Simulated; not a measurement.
# Spin waves in TaCo₂

TaCo₂, cubic, space group Fd3̄m (No. 227), a = 6.710 Å. Magnons computed with PBEsol, from exchange couplings between the atomic moments.

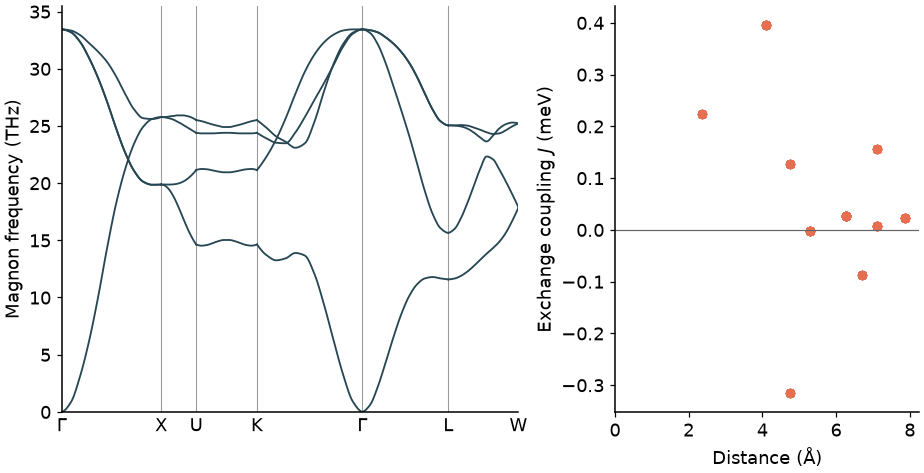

The order computed is ferromagnetic, with moments of 0.33 μB on Co. Of the magnetic orders that were compared for this material it has the lowest energy; the real crystal may still order differently. Four branches, one for each magnetic atom of the cell, reach up to 33.44 THz, at Γ. From Γ towards X the energy starts as the square of the wavevector, as it should in a ferromagnet. The right-hand panel shows the strongest couplings. The largest, 0.4 meV between Co atoms 4.11 Å apart, favours parallel moments. Energies are minus the sum of J e·e′ over all pairs, each counted twice, with unit vectors e. The calculation is adiabatic: no gap from magnetic anisotropy, and no damping, which in a metal can wash out the upper branches.

The run (SCF, exchange couplings and bands, from a saved state, PBEsol, spin-polarised, TaCo2, 6 atoms, k-mesh 10×10×10, cutoff 420 eV) took 42 min on 4 threads of Arm Neoverse V1, shared host. The earlier runs whose files it reads are not counted.
